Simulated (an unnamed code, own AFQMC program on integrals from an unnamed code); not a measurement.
# HSOF (singlet): quantum Monte Carlo beside coupled cluster, cc-pVDZ, part 2 of 2

unnamed code, Gaussian basis, and an in-house AFQMC program on its integrals; all values are calculated; cc-pVDZ, frozen cores. The steps go on from the part before.

## 12. Phaseless AFQMC, CISD trial on RHF

It reads the integrals that the CCSD(T) run on this determinant wrote.

The run is started by

```
> afqmc ham --method phaseless --trial cisd --walkers 60 --populations 1 --least-time 40 --time-step 0.005 --steps-per-block 50 --equilibration-blocks 28 --max-blocks 300 --target-error 0.00054 --factor-cut 1e-05 --seed 1981 --release-times 0.24,0.51,0.99,1.62,2.4 --release-step 0.03 --release-every 4 --taylor-order 6
```

Standard output:

```text
orbitals 44  electrons 10 10  factors 332 of 496
reference energy -572.23494326 Eh
CCSD correlation -0.54472579 Eh in 14 cycles, weight of the determinant in the CISD state 0.8308
energy of the start -572.779669 Eh
 block  time / (1/Eh)  mean weight  energy / Eh
     1     0.250  1.0002  -572.769190
     2     0.500  1.0026  -572.773891
     3     0.750  0.9967  -572.770985
     4     1.000  0.9980  -572.785887
     5     1.250  1.0005  -572.785858
     6     1.500  1.0007  -572.792243
     7     1.750  0.9964  -572.798121
     8     2.000  0.9999  -572.793433
     9     2.250  0.9992  -572.807826
    10     2.500  0.9997  -572.775098
    17     4.250  0.9998  -572.799502
    25     6.250  0.9967  -572.793896
    33     8.250  0.9995  -572.813623
    41    10.250  1.0004  -572.784342
    49    12.250  1.0006  -572.799699
    57    14.250  1.0002  -572.787993
    65    16.250  0.9984  -572.782449
    73    18.250  1.0017  -572.788933
    81    20.250  1.0020  -572.806132
    89    22.250  1.0006  -572.801881
    97    24.250  1.0016  -572.801954
   105    26.250  0.9958  -572.798393
   113    28.250  0.9994  -572.805441
   121    30.250  1.0034  -572.780067
   129    32.250  0.9981  -572.800346
   137    34.250  0.9987  -572.799653
   145    36.250  0.9985  -572.797117
   153    38.250  0.9974  -572.801132
   161    40.250  1.0032  -572.807508
   169    42.250  0.9977  -572.783924
   177    44.250  1.0017  -572.813380
   185    46.250  1.0046  -572.853056
   193    48.250  0.9995  -572.808551
   201    50.250  1.0019  -572.784669
   209    52.250  0.9958  -572.799204
   217    54.250  1.0011  -572.789091
   225    56.250  1.0035  -572.795720
   233    58.250  1.0020  -572.805009
   241    60.250  1.0033  -572.787302
   249    62.250  0.9977  -572.793023
   257    64.250  1.0007  -572.786953
   265    66.250  0.9959  -572.787457
   273    68.250  0.9995  -572.817008
   281    70.250  1.0010  -572.819900
   289    72.250  0.9995  -572.789851
   297    74.250  0.9949  -572.815115
   305    76.250  1.0007  -572.791203
   313    78.250  1.0000  -572.793541
   321    80.250  1.0008  -572.794304
blocks merged  error / Eh  count
     1  0.000708  300
     2  0.000832  150
     4  0.000975  75
     8  0.001112  37
    16  0.001016  18
    32  0.001347  9
released: time / (1/Eh)  energy / Eh  error  mean overlap
  0.24  -572.800868  0.001000  0.9892
  0.51  -572.802887  0.001256  0.9568
  0.99  -572.800616  0.001510  0.9639
  1.62  -572.799418  0.002685  0.9506
  2.40  -572.796962  0.003646  0.9896
energy -572.798509 +/- 0.001112 Eh
```

Energy -15586.6415 ± 0.0303 eV. Caveats: constraint bias not in the error; error above the target.

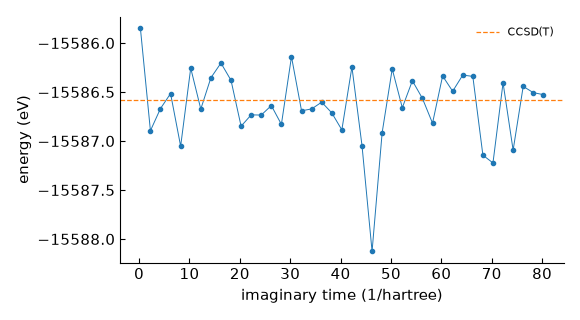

Block energies along the walk.

## 13. Phaseless AFQMC, single-determinant trial on RHF

It reads the integrals that the CCSD(T) run on this determinant wrote.

The run is started by

```
> afqmc ham --method phaseless --trial hf --walkers 120 --populations 1 --least-time 40 --time-step 0.005 --steps-per-block 20 --equilibration-blocks 112 --max-blocks 600 --target-error 0.00162 --factor-cut 1e-05 --seed 8942 --taylor-order 6
```

Standard output:

```text
orbitals 44  electrons 10 10  factors 332 of 496
reference energy -572.23494326 Eh
CCSD correlation -0.54472579 Eh in 14 cycles, weight of the determinant in the CISD state 0.8308
energy of the start -572.234944 Eh
 block  time / (1/Eh)  mean weight  energy / Eh
     1     0.100  1.0069  -572.423774
     2     0.200  1.0060  -572.505731
     3     0.300  1.0049  -572.606866
     4     0.400  1.0019  -572.656128
     5     0.500  1.0050  -572.692479
     6     0.600  1.0054  -572.700663
     7     0.700  1.0021  -572.743067
     8     0.800  1.0033  -572.737297
     9     0.900  0.9984  -572.692117
    10     1.000  1.0009  -572.712411
    18     1.800  0.9995  -572.810776
    35     3.500  0.9998  -572.778194
    52     5.200  1.0018  -572.801327
    69     6.900  0.9995  -572.769464
    86     8.600  0.9991  -572.744255
   103    10.300  0.9972  -572.820920
   120    12.000  0.9981  -572.801088
   137    13.700  1.0055  -572.813358
   154    15.400  1.0011  -572.853407
   171    17.100  0.9907  -572.724345
   188    18.800  0.9985  -572.789951
   205    20.500  0.9985  -572.835219
   222    22.200  0.9971  -572.831294
   239    23.900  1.0013  -572.821703
   256    25.600  1.0004  -572.792813
   273    27.300  0.9998  -572.758418
   290    29.000  0.9974  -572.784740
   307    30.700  1.0008  -572.829650
   324    32.400  1.0039  -572.797616
   341    34.100  0.9974  -572.821393
   358    35.800  0.9988  -572.822044
   375    37.500  1.0000  -572.830754
   392    39.200  1.0012  -572.809843
   409    40.900  0.9970  -572.830258
   426    42.600  0.9977  -572.731727
   443    44.300  0.9978  -572.842846
   460    46.000  1.0031  -572.802364
   477    47.700  0.9927  -572.766036
   494    49.400  1.0005  -572.787419
   511    51.100  0.9976  -572.762639
   528    52.800  0.9976  -572.803755
   545    54.500  0.9967  -572.785945
   562    56.200  0.9984  -572.759946
   579    57.900  1.0000  -572.749324
   596    59.600  1.0026  -572.855666
   613    61.300  1.0026  -572.824411
   630    63.000  0.9993  -572.777891
   647    64.700  0.9995  -572.774150
   664    66.400  1.0025  -572.858244
   681    68.100  1.0010  -572.808685
   698    69.800  1.0002  -572.751886
blocks merged  error / Eh  count
     1  0.001490  600
     2  0.001886  300
     4  0.002320  150
     8  0.002622  75
    16  0.002663  37
    32  0.002475  18
    64  0.001936  9
energy -572.797310 +/- 0.002663 Eh
```

Energy -15586.6088 ± 0.0725 eV. Caveats: constraint bias not in the error; error above the target.

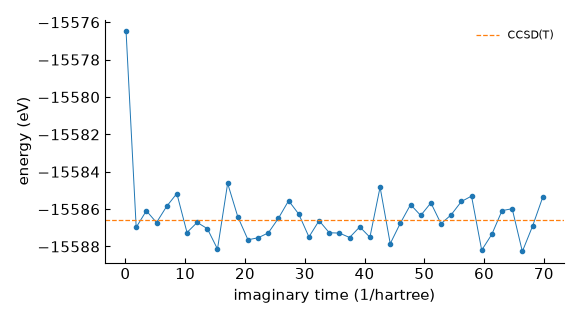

Block energies along the walk.

## 14. UHF

Input file in.yaml:

```yaml
crystal:
  periodic: [false, false, false]
  atoms:
    - {symbol: F, position_ang: [0.001948, 0.323099, 1.494280]}
    - {symbol: O, position_ang: [-0.081115, -0.649483, 0.353691]}
    - {symbol: S, position_ang: [0.077503, 0.117771, -1.023132]}
    - {symbol: H, position_ang: [-1.214710, 0.472871, -1.231275]}
basis:
  gaussian: {orbitals: cc-pVDZ}
magnetization: {spin_polarized: true, initial_magnetization: 0}
hamiltonian: {xc: hf}
output: {orbitals: {seedname: orbitals}}
```

The run is started by

```
> dft run in.yaml --threads 1 --pin off --events-out ev --progress --plain --max-ram 1843MiB
```

Standard output:

```text
Functional definition: HF
  name "HF"
  cite "Fock, Z. Phys. 61, 126 (1930) doi:10.1007/BF01340294"
  parent pbe
  exchange = exact_x
  correlation = 0
496 factors; integrals over basis functions are off by at most 1.3e-3 eV
mean field evaluation 1: about -15568.6323 eV, gradient 2.0e1 eV
mean field evaluation 2: about -15568.7332 eV, gradient 2.0e1 eV
mean field evaluation 4: about -15571.1537 eV, gradient 2.8e0 eV
mean field evaluation 8: about -15571.2973 eV, gradient 6.6e-1 eV
mean field evaluation 16: about -15571.4408 eV, gradient 1.4e0 eV
mean field evaluation 32: about -15564.4795 eV, gradient 1.2e1 eV
mean field -15571.53096526 eV, -572.2432082105 hartree, gradient 2.4e-5 eV, S^2 0.384110; 2 other end points of the search recorded, 0 dependent functions left out
reference -15571.53096526 eV, -572.2432082105 hartree; 17, 17 occupied and 34, 34 virtual orbitals, 496 factors
Total energy: -15571.53096526 eV, -572.2432082105 hartree
```

Wall time 0.96 s (1 thread of Arm Neoverse V1, shared host); peak memory 0.31 GiB.

From the report: ⟨S²⟩ of the determinant 0.384 (pure singlet: 0.00).

## 15. CCSD(T) on UHF

Edit in.yaml of step 14 so:

```diff
@@ -10,3 +10,2 @@
 magnetization: {spin_polarized: true, initial_magnetization: 0}
-hamiltonian: {xc: hf}
-output: {orbitals: {seedname: orbitals}}
+correlation: {method: ccsd_t, electrons: outside_noble_gas, hamiltonian_folder: ham}
```

Launched as before.

Standard output:

```text
Functional definition: HF
  name "HF"
  cite "Fock, Z. Phys. 61, 126 (1930) doi:10.1007/BF01340294"
  parent pbe
  exchange = exact_x
  correlation = 0
496 factors; integrals over basis functions are off by at most 1.3e-3 eV
mean field evaluation 1: about -15568.6323 eV, gradient 2.0e1 eV
mean field evaluation 2: about -15568.7332 eV, gradient 2.0e1 eV
mean field evaluation 4: about -15571.1537 eV, gradient 2.8e0 eV
mean field evaluation 8: about -15571.2973 eV, gradient 6.6e-1 eV
mean field evaluation 16: about -15571.3061 eV, gradient 2.5e-6 eV
mean field evaluation 32: about -15571.1916 eV, gradient 6.6e-1 eV
mean field evaluation 64: about -15571.4043 eV, gradient 2.5e0 eV
mean field evaluation 96: about -15569.0594 eV, gradient 5.9e0 eV
mean field -15571.53096526 eV, -572.2432082105 hartree, gradient 3.3e-6 eV, S^2 0.384109; 4 other end points of the search recorded, 0 dependent functions left out
determinant -15571.53096526 eV, -572.2432082105 hartree, with singles and doubles -15586.03925522 eV, -572.7763780323 hartree
determinant -15571.30606452 eV, -572.2349432608 hartree, with singles and doubles -15586.12889755 eV, -572.7796723273 hartree
7 core orbitals not correlated: weight in the atoms' cores, before any rotation towards them, 1.000 or more for the frozen orbitals, at most 0.000 for the correlated occupied ones
reference -15571.53096526 eV, -572.2432082105 hartree; 10, 10 occupied and 34, 34 virtual orbitals, 496 factors
second order -13.05622641 eV of doubles, -0.00000000 eV of singles
cycle   1  -14.51702219 eV  change   -8.7e-3 eV  update   8.4e-3
cycle   2  -14.53427218 eV  change   -1.7e-2 eV  update   6.8e-3
cycle   3  -14.54238485 eV  change   -8.1e-3 eV  update   3.5e-3
cycle   4  -14.54548645 eV  change   -3.1e-3 eV  update   1.5e-3
cycle   5  -14.55297103 eV  change   -7.5e-3 eV  update   7.7e-4
cycle   6  -14.55654129 eV  change   -3.6e-3 eV  update   4.1e-4
cycle   7  -14.55680355 eV  change   -2.6e-4 eV  update   1.4e-4
cycle   8  -14.55671287 eV  change    9.1e-5 eV  update   6.1e-5
cycle   9  -14.55672180 eV  change   -8.9e-6 eV  update   4.1e-5
cycle  10  -14.55674322 eV  change   -2.1e-5 eV  update   2.7e-5
cycle  11  -14.55674985 eV  change   -6.6e-6 eV  update   1.5e-5
perturbative correction -0.44985332 eV, -0.0165318046 hartree
Total energy: -15586.53756843 eV, -572.7946907052 hartree
```

It took 5 s on 1 thread of Arm Neoverse V1, shared host; peak memory 0.31 GiB.

From the report: ⟨S²⟩ of the determinant 0.384 (pure singlet: 0.00); correlation -15.0066 eV; T1 0.055; largest double amplitude 0.05.

This run also writes the integrals to the folder ham.

## 16. Phaseless AFQMC, CISD trial on UHF

It reads the integrals that the CCSD(T) run on this determinant wrote.

The run is started by

```
> afqmc ham --method phaseless --trial cisd --walkers 60 --populations 1 --least-time 40 --time-step 0.005 --steps-per-block 50 --equilibration-blocks 28 --max-blocks 300 --target-error 0.00054 --factor-cut 1e-05 --start spin_pure --seed 1981 --release-times 0.24,0.51,0.99,1.62,2.4 --release-step 0.03 --release-every 4 --taylor-order 6
```

Standard output:

```text
orbitals 44  electrons 10 10  factors 332 of 496
reference energy -572.24320821 Eh
CCSD correlation -0.53494919 Eh in 20 cycles, weight of the determinant in the CISD state 0.7415
energy of the start -572.716396 Eh
 block  time / (1/Eh)  mean weight  energy / Eh
     1     0.250  1.0008  -572.749216
     2     0.500  1.0029  -572.762076
     3     0.750  0.9969  -572.762000
     4     1.000  0.9981  -572.781227
     5     1.250  1.0006  -572.783890
     6     1.500  1.0007  -572.796328
     7     1.750  0.9961  -572.795097
     8     2.000  1.0000  -572.796233
     9     2.250  0.9994  -572.808573
    10     2.500  0.9996  -572.768819
    17     4.250  0.9997  -572.807997
    25     6.250  0.9968  -572.794353
    33     8.250  0.9988  -572.829385
    41    10.250  1.0006  -572.787672
    49    12.250  1.0008  -572.796599
    57    14.250  1.0005  -572.780595
    65    16.250  0.9981  -572.781121
    73    18.250  1.0020  -572.782980
    81    20.250  1.0016  -572.794108
    89    22.250  1.0010  -572.813009
    97    24.250  1.0016  -572.784551
   105    26.250  0.9957  -572.799582
   113    28.250  0.9988  -572.810827
   121    30.250  1.0028  -572.781318
   129    32.250  0.9983  -572.796970
   137    34.250  0.9997  -572.798209
   145    36.250  0.9989  -572.806143
   153    38.250  0.9971  -572.804477
   161    40.250  1.0016  -572.820461
   169    42.250  0.9974  -572.780574
   177    44.250  1.0013  -572.818231
   185    46.250  1.0054  -572.835080
   193    48.250  0.9996  -572.801607
   201    50.250  1.0016  -572.792193
   209    52.250  0.9957  -572.809577
   217    54.250  1.0021  -572.785540
   225    56.250  1.0041  -572.787302
   233    58.250  1.0021  -572.817144
   241    60.250  1.0034  -572.795333
   249    62.250  0.9972  -572.798340
   257    64.250  1.0017  -572.790104
   265    66.250  0.9956  -572.774140
   273    68.250  0.9993  -572.823180
   281    70.250  1.0015  -572.822260
   289    72.250  0.9997  -572.796927
   297    74.250  0.9960  -572.782096
   305    76.250  1.0001  -572.779336
   313    78.250  1.0002  -572.797510
   321    80.250  1.0002  -572.789715
blocks merged  error / Eh  count
     1  0.000848  300
     2  0.001049  150
     4  0.001262  75
     8  0.001441  37
    16  0.001156  18
    32  0.001221  9
released: time / (1/Eh)  energy / Eh  error  mean overlap
  0.24  -572.802686  0.001269  0.9819
  0.51  -572.805363  0.001745  0.9485
  0.99  -572.801034  0.001817  0.9592
  1.62  -572.796884  0.003767  0.9520
  2.40  -572.791491  0.006959  1.0094
energy -572.799274 +/- 0.001441 Eh
```

Energy -15586.6623 ± 0.0392 eV. Caveats: constraint bias not in the error; error above the target.

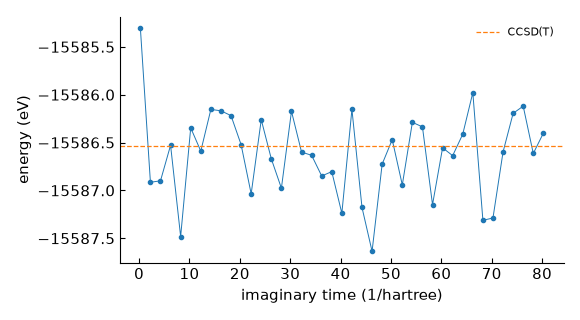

Block energies along the walk.

## 17. Phaseless AFQMC, single-determinant trial on UHF

It reads the integrals that the CCSD(T) run on this determinant wrote.

The run is started by

```
> afqmc ham --method phaseless --trial hf --walkers 120 --populations 1 --least-time 40 --time-step 0.005 --steps-per-block 20 --equilibration-blocks 112 --max-blocks 600 --target-error 0.00162 --factor-cut 1e-05 --start spin_pure --seed 8942 --taylor-order 6
```

Standard output:

```text
orbitals 44  electrons 10 10  factors 332 of 496
reference energy -572.24320821 Eh
CCSD correlation -0.53494919 Eh in 20 cycles, weight of the determinant in the CISD state 0.7415
energy of the start -572.260549 Eh
 block  time / (1/Eh)  mean weight  energy / Eh
     1     0.100  1.0068  -572.444589
     2     0.200  1.0058  -572.525084
     3     0.300  1.0046  -572.615326
     4     0.400  1.0018  -572.668368
     5     0.500  1.0047  -572.698623
     6     0.600  1.0054  -572.711010
     7     0.700  1.0019  -572.743984
     8     0.800  1.0033  -572.735808
     9     0.900  0.9983  -572.690699
    10     1.000  1.0008  -572.714556
    18     1.800  0.9993  -572.810217
    35     3.500  0.9996  -572.784916
    52     5.200  1.0025  -572.815422
    69     6.900  0.9996  -572.767429
    86     8.600  0.9993  -572.773416
   103    10.300  0.9976  -572.830056
   120    12.000  0.9994  -572.779237
   137    13.700  1.0065  -572.826451
   154    15.400  1.0003  -572.853034
   171    17.100  0.9964  -572.823292
   188    18.800  0.9986  -572.782936
   205    20.500  0.9994  -572.858166
   222    22.200  0.9968  -572.805255
   239    23.900  1.0020  -572.862964
   256    25.600  0.9997  -572.769665
   273    27.300  0.9993  -572.766694
   290    29.000  0.9981  -572.831933
   307    30.700  1.0000  -572.788516
   324    32.400  1.0036  -572.804750
   341    34.100  0.9975  -572.825569
   358    35.800  0.9988  -572.807454
   375    37.500  1.0014  -572.849121
   392    39.200  1.0021  -572.821200
   409    40.900  0.9976  -572.771483
   426    42.600  0.9983  -572.767312
   443    44.300  0.9982  -572.833308
   460    46.000  1.0035  -572.796451
   477    47.700  0.9935  -572.770417
   494    49.400  0.9997  -572.820315
   511    51.100  0.9975  -572.761004
   528    52.800  0.9962  -572.791464
   545    54.500  0.9975  -572.774839
   562    56.200  0.9977  -572.737214
   579    57.900  1.0010  -572.771424
   596    59.600  1.0018  -572.842381
   613    61.300  1.0024  -572.835130
   630    63.000  1.0000  -572.783452
   647    64.700  1.0003  -572.769004
   664    66.400  1.0014  -572.830569
   681    68.100  1.0011  -572.853357
   698    69.800  1.0009  -572.792223
blocks merged  error / Eh  count
     1  0.001530  600
     2  0.001995  300
     4  0.002506  150
     8  0.002860  75
    16  0.003294  37
    32  0.003338  18
    64  0.004213  9
energy -572.801784 +/- 0.003338 Eh
```

Energy -15586.7306 ± 0.0908 eV. Caveats: constraint bias not in the error; error above the target.

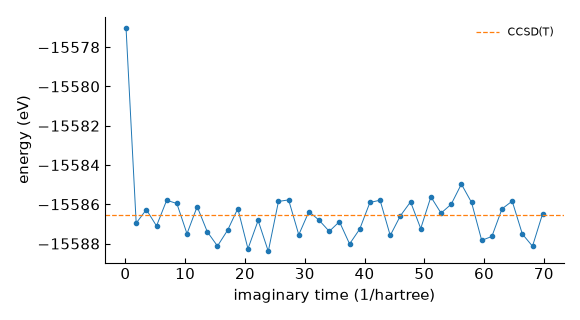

Block energies along the walk.

## 18. AFQMC on the ladder

On the RHF determinant, counted from CCSD(T) (a yardstick, not exact):

```
                                                             level  energy (eV)  from CCSD(T) (kcal/mol)  statistical error (kcal/mol)
                                                                HF  -15571.3061                  +352.36                                       
                                                               MP2  -15585.5109                   +24.79                                       
                                                              CCSD  -15586.1288                   +10.54                                       
                                                           CCSD(T)  -15586.5860                     0.00                                       
               Phaseless AFQMC, CISD trial, step 0.005, 60 walkers  -15586.6415                    -1.28                          0.70
Phaseless AFQMC, single-determinant trial, step 0.005, 120 walkers  -15586.6088                    -0.53                          1.67
```

On the UHF determinant, counted from CCSD(T) (a yardstick, not exact):

```
                                                             level  energy (eV)  from CCSD(T) (kcal/mol)  statistical error (kcal/mol)
                                                                HF  -15571.5310                  +346.06                                       
                                                               MP2  -15584.5872                   +44.98                                       
                                                              CCSD  -15586.0877                   +10.37                                       
                                                           CCSD(T)  -15586.5376                     0.00                                       
               Phaseless AFQMC, CISD trial, step 0.005, 60 walkers  -15586.6623                    -2.88                          0.90
Phaseless AFQMC, single-determinant trial, step 0.005, 120 walkers  -15586.7306                    -4.45                          2.09
```

The functionals' totals stand on their own zeros and serve differences with other points: PBE -15602.612 eV; r2SCAN -15608.825 eV; PBE0 -15602.982 eV; B3LYP -15611.964 eV; wB97M-V -15609.606 eV; B2PLYP -15603.986 eV.

## 19. Results

What follows sums up all 2 parts.

| quantity | value |
| --- | --- |
| Phaseless AFQMC, CISD trial on RHF from CCSD(T) | -1.28 ± 0.70 kcal/mol |
| Phaseless AFQMC, single-determinant trial on RHF from CCSD(T) | -0.53 ± 1.67 kcal/mol |
| Phaseless AFQMC, CISD trial on UHF from CCSD(T) | -2.88 ± 0.90 kcal/mol |
| Phaseless AFQMC, single-determinant trial on UHF from CCSD(T) | -4.45 ± 2.09 kcal/mol |

On RHF the phaseless walk with the CISD trial lies -1.28 kcal/mol from CCSD(T), within three error bars. On UHF the phaseless walk with the CISD trial lies -2.88 kcal/mol from CCSD(T), 3 times its error bar. Error bars are statistical and leave out the constraint, the time step and what remains of the start.
